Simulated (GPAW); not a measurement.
# Mg2Ge (Fm-3m): changed settings of a GW run in GPAW

Aim: change inputs of a GW run on Mg2Ge (Fm-3m) and see what moves.

Method: LDA and many-body steps on it, plane waves, in GPAW 26.7.0.

The database entry behind the starting cell differs from later determinations by our own check (0.1 to 0.3 % short, probably kX units), so it need not match the best structure at ambient conditions.

## (1) Set-up

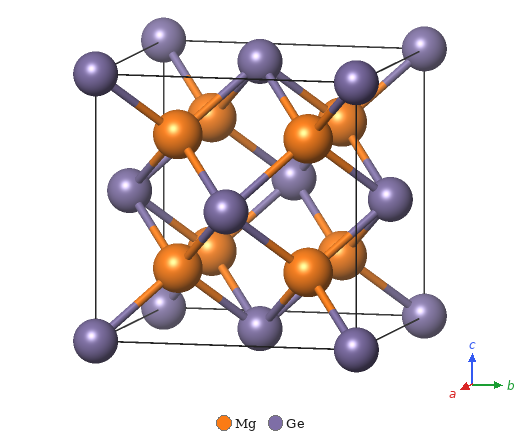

The cell as given, slightly off an axis (magnesium orange, germanium purple). This picture shows the conventional cell, with its axes. Some periodic images of atoms are drawn too.

As a file:

```
Mg Ge
1.0
     0.00000    3.18900    3.18900
     3.18900    0.00000    3.18900
     3.18900    3.18900    0.00000
Mg Ge
2 1
Direct
  0.25000 0.25000 0.25000
  0.75000 0.75000 0.75000
  0.00000 0.00000 0.00000
```

The cell and positions come from the Crystallography Open Database and are kept as given unless a step says otherwise.

## (2) Base

This step: GPAW 26.7.0; G0W0 on LDA, plane waves, PAW.

G0W0 replaces the xc potential by the self-energy, built once from these orbitals. Only a window of levels is corrected, while the sums run over the empty bands that the input names.

File run.py:

```python
import json
import numpy as np
from gpaw.mpi import world
from gpaw.response.g0w0 import G0W0

gw = G0W0('full.gpw',
    filename='gw',
    kpts=[0, 5],
    bands=(10, 14),
    ecut=150,
    nbands=270,
    integrate_gamma='WS',
    mpa={'npoles': 4, 'wrange': [0, 40], 'varpi': 20.0, 'eta0': 0.01, 'eta_rest': 1.0, 'alpha': 1})
gw.calculate()
res = {mode: {k: v for k, v in r.items() if k != 'sigma_eskwn'}
       for mode, r in gw.all_results.items()}

if world.rank == 0:
    with open('result.json', 'w') as f:
        json.dump(res, f, default=lambda x: x.tolist())
```

Launch:

```sh
> mpirun -n 4 gpaw python run.py
```

Numbers of over 12 decimals in the logs are rounded to 6 here.

What it wrote:

```text
Using integrator: PointIntegrator
FrequencyGridDescriptor(from 0.000+0.010j to 40.000+20.000j eV, 8 points)
Nonperiodic BCs:  [False False False]
Using integrator: PointIntegrator
FrequencyGridDescriptor(from 0.000+0.010j to 40.000+20.000j eV, 8 points)
Nonperiodic BCs:  [False False False]
  ___  _ _ _
 |   || | | |
 | | || | | |
 |__ ||_____|
 |___|

BZ k-points: Symmetries present (total): 48

  [... matrices ...]
64 k-points: 4 x 4 x 4 Monkhorst-Pack grid + [1/8,1/8,1/8]
8 k-points in the irreducible part of the Brillouin zone
       k-points in crystal coordinates                weights
   0:     0.00000000    0.00000000    0.00000000          1/64
   1:     0.25000000    0.25000000    0.00000000          6/64
   2:     0.25000000    0.25000000    0.25000000          8/64
   3:     0.50000000    0.25000000   -0.25000000          6/64
   4:     0.50000000    0.25000000    0.25000000         12/64
   5:     0.50000000    0.50000000    0.00000000          3/64
   6:     0.50000000    0.50000000    0.25000000         24/64
   7:     0.50000000    0.50000000    0.50000000          4/64

Distributing spins, k-points and bands (1 x 2 x 4) over 4 processes
Number of blocks: 1

Quasi particle states:
k-points (IBZ indices): [0, 5]
Band range: (10, 14)
  [... matrices ...]
Computational parameters:
Plane wave cut-off: 150 eV
Number of bands: 270
Coulomb cutoff: None
Broadening: 0.1 eV

fxc modes: GW
Kernel: RPA
Using multipole approximation:
  Number of poles: 4
  Energy range: Re(E[-1]) = 1.470 Hartree
  Imaginary range: Im(E[-1]) = 0.735 Hartree
  Imaginary shift: Im(E[1]) = 0.037 Hartree
  Imaginary Origin shift: Im(E[0])= 0.000 Hartree
Summing all q:

Calculating screened Coulomb potential
No Coulomb truncation
FrequencyGridDescriptor(from 0.000+0.010j to 40.000+20.000j eV, 8 points)
Removing empty qpoint cache files...

Calculating chi0 body with:
    Ground state adapter containing:
    Number of spins: 1
    Number of kpoints: 64
    Number of irreducible kpoints: 8
    Number of completely occupied states: 12
    Number of partially occupied states: 12
    Occupied states memory: 2.53125 M / cpu

    Linear response parametrization:
    q_c: [0.0, 0.0, 0.0]
    Number of frequency points: 8
    Planewave cutoff: 150.0
    Number of bands: 270
    Number of planewaves: 283
    Broadening (eta): 1e-06
    comm.size: 4
    kncomm.size: 4
    blockcomm.size: 1

    Memory estimate of potentially large arrays:
        chi0_wGG: 9.776489 M / cpu
Integrating chi0 body.

Symmetries of q_c:
    Direct symmetries (Uq -> q): 48
    Indirect symmetries (TUq -> q): 0
In total 48 allowed symmetries.

  [... matrices ...]
8 groups of equivalent kpoints. 87.5% reduction.

Integral kind: response function
Integrating chi0 head and wings.

Symmetries of q_c:
    Direct symmetries (Uq -> q): 48
    Indirect symmetries (TUq -> q): 0
In total 48 allowed symmetries.

  [... matrices ...]
8 groups of equivalent kpoints. 87.5% reduction.

Integral kind: response function wings

Calculating chi0 body with:
    Ground state adapter containing:
    Number of spins: 1
    Number of kpoints: 64
    Number of irreducible kpoints: 8
    Number of completely occupied states: 12
    Number of partially occupied states: 12
    Occupied states memory: 2.53125 M / cpu

    Linear response parametrization:
[... the further q-points ...]

Results:
f:      Occupation numbers
eps:     KS-eigenvalues [eV]
vxc:     KS vxc [eV]
exx:     Exact exchange [eV]
sigma:   Self-energies [eV]
dsigma:  Self-energy derivatives
Z:       Renormalization factors
qp:      QP-energies [eV]

k-point 0 (0): (0.000, 0.000, 0.000)                GW
band       f     eps     vxc     exx   sigma  dsigma       Z      qp
                                                                   GW
  10   1.000   4.334 -12.118 -13.069   0.628  -0.321   0.757   4.089
  11   1.000   4.334 -12.118 -13.069   0.628  -0.321   0.757   4.089
  12   0.000   5.261 -12.528  -8.254  -3.556  -0.306   0.766   5.812
  13   0.000   7.115 -10.413  -6.189  -4.023  -0.334   0.750   7.265

k-point 1 (5): (0.500, 0.500, 0.000)                GW
band       f     eps     vxc     exx   sigma  dsigma       Z      qp
                                                                   GW
  10   1.000   2.319 -11.236 -13.103   1.410  -0.361   0.735   1.983
  11   1.000   2.319 -11.236 -13.103   1.410  -0.361   0.735   1.983
  12   0.000   4.448  -8.559  -5.051  -3.407  -0.298   0.770   4.525
  13   0.000   4.790 -10.361  -6.619  -3.464  -0.312   0.762   5.002
```

It took 3.9 min on 4 MPI ranks of Arm Neoverse V2, shared host; peak memory 1.5 GiB.

Numbers from this step:

```yaml
g0w0_gap_on_the_points_computed: 0.4367 eV
least_direct_g0w0_gap_on_the_computed_points: 1.724 eV
z_at_the_valence_top: 0.7571
z_at_the_conduction_bottom: 0.7704
starting_gap_on_the_mesh: 0.1141 eV
k_of_the_valence_top: 0, 0, 0
k_of_the_conduction_bottom: 0.5, 0.5, 0
```

The gap on the mesh goes from 0.11 eV to 0.44 eV, a correction of +0.32 eV.

## (3) Number of poles

Changes to run.py since step 2:

```diff
@@ -12,3 +12,3 @@
     integrate_gamma='WS',
-    mpa={'npoles': 4, 'wrange': [0, 40], 'varpi': 20.0, 'eta0': 0.01, 'eta_rest': 1.0, 'alpha': 1})
+    mpa={'npoles': 2, 'wrange': [0, 60], 'varpi': 20.0, 'eta0': 0.01, 'eta_rest': 1.0, 'alpha': 1})
 gw.calculate()
```

Launch:

```sh
> mpirun -n 4 gpaw python run.py
```

What it wrote:

```text
Using integrator: PointIntegrator
FrequencyGridDescriptor(from 0.000+0.010j to 60.000+20.000j eV, 4 points)
Nonperiodic BCs:  [False False False]
Using integrator: PointIntegrator
FrequencyGridDescriptor(from 0.000+0.010j to 60.000+20.000j eV, 4 points)
Nonperiodic BCs:  [False False False]
  ___  _ _ _
 |   || | | |
 | | || | | |
 |__ ||_____|
 |___|

BZ k-points: Symmetries present (total): 48

  [... matrices ...]
64 k-points: 4 x 4 x 4 Monkhorst-Pack grid + [1/8,1/8,1/8]
8 k-points in the irreducible part of the Brillouin zone
       k-points in crystal coordinates                weights
   0:     0.00000000    0.00000000    0.00000000          1/64
   1:     0.25000000    0.25000000    0.00000000          6/64
   2:     0.25000000    0.25000000    0.25000000          8/64
[...]
6:     0.50000000    0.50000000    0.25000000         24/64
   7:     0.50000000    0.50000000    0.50000000          4/64

Distributing spins, k-points and bands (1 x 2 x 4) over 4 processes
Number of blocks: 1

Quasi particle states:
k-points (IBZ indices): [0, 5]
Band range: (10, 14)
  [... matrices ...]
Computational parameters:
Plane wave cut-off: 150 eV
Number of bands: 270
Coulomb cutoff: None
Broadening: 0.1 eV

fxc modes: GW
Kernel: RPA
Using multipole approximation:
  Number of poles: 2
  Energy range: Re(E[-1]) = 2.205 Hartree
  Imaginary range: Im(E[-1]) = 0.735 Hartree
  Imaginary shift: Im(E[1]) = 0.037 Hartree
  Imaginary Origin shift: Im(E[0])= 0.000 Hartree
Summing all q:

Calculating screened Coulomb potential
No Coulomb truncation
FrequencyGridDescriptor(from 0.000+0.010j to 60.000+20.000j eV, 4 points)
Removing empty qpoint cache files...

Calculating chi0 body with:
    Ground state adapter containing:
    Number of spins: 1
[...]
Number of frequency points: 4
    Planewave cutoff: 150.0
    Number of bands: 270
    Number of planewaves: 283
    Broadening (eta): 1e-06
    comm.size: 4
    kncomm.size: 4
    blockcomm.size: 1

    Memory estimate of potentially large arrays:
        chi0_wGG: 4.888245 M / cpu
Integrating chi0 body.

Symmetries of q_c:
    Direct symmetries (Uq -> q): 48
    Indirect symmetries (TUq -> q): 0
In total 48 allowed symmetries.

  [... matrices ...]
8 groups of equivalent kpoints. 87.5% reduction.

Integral kind: response function
Integrating chi0 head and wings.

Symmetries of q_c:
    Direct symmetries (Uq -> q): 48
    Indirect symmetries (TUq -> q): 0
In total 48 allowed symmetries.

  [... matrices ...]
8 groups of equivalent kpoints. 87.5% reduction.

Integral kind: response function wings

Calculating chi0 body with:
    Ground state adapter containing:
    Number of spins: 1
    Number of kpoints: 64
    Number of irreducible kpoints: 8
    Number of completely occupied states: 12
    Number of partially occupied states: 12
    Occupied states memory: 2.53125 M / cpu

    Linear response parametrization:
[... the further q-points ...]

Results:
f:      Occupation numbers
eps:     KS-eigenvalues [eV]
vxc:     KS vxc [eV]
exx:     Exact exchange [eV]
sigma:   Self-energies [eV]
dsigma:  Self-energy derivatives
Z:       Renormalization factors
qp:      QP-energies [eV]

k-point 0 (0): (0.000, 0.000, 0.000)                GW
band       f     eps     vxc     exx   sigma  dsigma       Z      qp
                                                                   GW
  10   1.000   4.334 -12.118 -13.069   0.572  -0.307   0.765   4.044
  11   1.000   4.334 -12.118 -13.069   0.572  -0.307   0.765   4.044
  12   0.000   5.261 -12.528  -8.254  -3.622  -0.293   0.773   5.766
[...]
k-point 1 (5): (0.500, 0.500, 0.000)                GW
band       f     eps     vxc     exx   sigma  dsigma       Z      qp
                                                                   GW
[...]
12   0.000   4.448  -8.559  -5.051  -3.466  -0.285   0.778   4.480
  13   0.000   4.790 -10.361  -6.619  -3.548  -0.296   0.772   4.940
```

It took 2.4 min on 4 MPI ranks; peak memory 1.4 GiB.

This step gave:

- G0W0 gap on the points computed: 0.4368 eV
- least direct G0W0 gap on the computed points: 1.722 eV
- Z at the valence top: 0.7649
- Z at the conduction bottom: 0.7780
- starting gap on the mesh: 0.1141 eV
- k of the valence top: 0, 0, 0
- k of the conduction bottom: 0.5, 0.5, 0

Against G0W0 in GPAW (4×4×4 mesh, 270 bands, screening to 150 eV, multipole), the gap moves by +0.0001 eV.

## (4) Side by side

Times are wall times on 4 MPI ranks of Arm Neoverse V2, shared host, good to a factor of about two.

| run | mesh | bands | screening cutoff (eV) | DFT gap (eV) | gap on the mesh (eV) | direct (eV) | time |
| --- | --- | --- | --- | --- | --- | --- | --- |
| base | 4×4×4 | 270 | 150 | 0.114 | 0.437 | 1.724 | 3.9 min |
| number of poles | 4×4×4 | 270 | 150 | 0.114 | 0.437 | 1.722 | 2.4 min |

## (5) Outcome

- base: 0.437 eV
- number of poles: 0.437 eV
- known limits: not at the basis limit; no spin-orbit coupling; coarse k mesh

**Reading.** Number of poles: no change against base. Bands and cutoff are finite, so the gap is not at the basis limit. The miss can reach some tenths of an eV and take either sign; the mesh is an error of its own. These stock PAW sets were not made for GW; the filled d or f shell of Ge lies in the frozen core, which bears on start and correction. In the G0W0 runs levels were corrected at 2 k points alone, so a gap called «on the mesh» is the least over those, and an edge elsewhere would be missed. The 4×4×4 mesh is coarse for this cell, which bears on the long-range parts of exchange and screening. The many-body steps are scalar-relativistic: spin-orbit coupling is not in them.

[Paths, hosts, dates, memory and timing lines, banners, echoed tables and standing remarks are left out of the program output.]

[Logs are printed without paths, hosts, clocks, repeated set-up lines and the standing remarks that a program may print on its own settings, such as how far it seeks lower states.]

[Runs of the session that timed out or met a known fault of the program may be left out.]

[Hosts, paths, dates, database ids (printed as entryN), source tags and the programs' standing remarks are cut or masked in the printed files.]
